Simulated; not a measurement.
# TiTe₂: valence photoemission at five photon energies

TiTe₂ in the trigonal space group P3̄m1; a = 3.777 Å and c = 6.498 Å. Calculated with the PBE functional (a plane-wave cutoff of 420 eV and 12 × 12 × 4 k-points); the density of states was taken on 18 × 18 × 8 k-points. Each shell's density of states is weighted with its atomic cross section and broadened (Gaussian of 0.3 eV, Lorentzian of 0.2 eV growing by 0.03 eV per eV of depth).

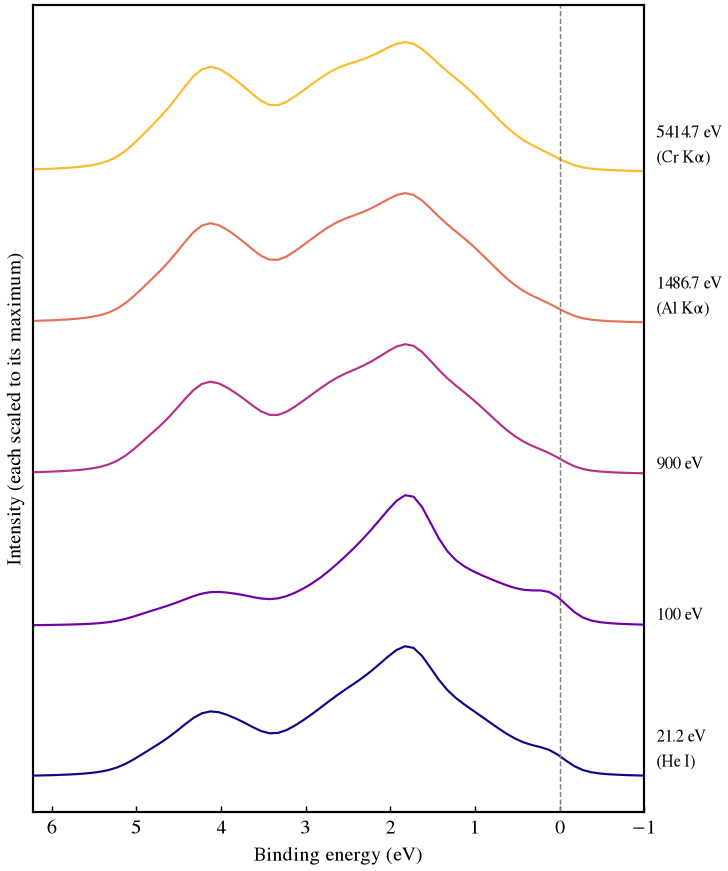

Shares of the plotted intensity:

| photon energy | Te 5p (%) | Ti 3d (%) | Te 5s (%) |
| --- | --- | --- | --- |
| 21.2 eV (He I) | 62 | 37 | 0 |
| 100 eV | 12 | 86 | 1 |
| 900 eV | 84 | 11 | 4 |
| 1486.7 eV (Al Kα) | 90 | 4 | 4 |
| 5414.7 eV (Cr Kα) | 92 | 0 | 6 |

The strongest peak in the plot stays near 1.8 eV at every photon energy. Te 5p gives 62 % of the plotted intensity at 21.2 eV and 92 % at 5414.7 eV. The share of Te 5p dips to 12 % at 100 eV. Another strong line lies outside the plot: Te 5s at 10.6 eV (with 900, 1486.7 and 5414.7 eV photons).

Kohn–Sham levels stand in for ionisation energies here, which is an approximation. By the usual oxidation states every shell is full or empty here, so PBE may have closed a gap that the real material has. The run has no spin–orbit coupling, which matters for Te.

Measured cost: 20 s on 2 threads of Intel Xeon Platinum 8259CL at 2.50GHz (Skylake/Cascade Lake), shared host (SCF, bands and DOS, PBE, TiTe2, 3 atoms, k-mesh 12×12×4, cutoff 420 eV, dense mesh 18×18×8).
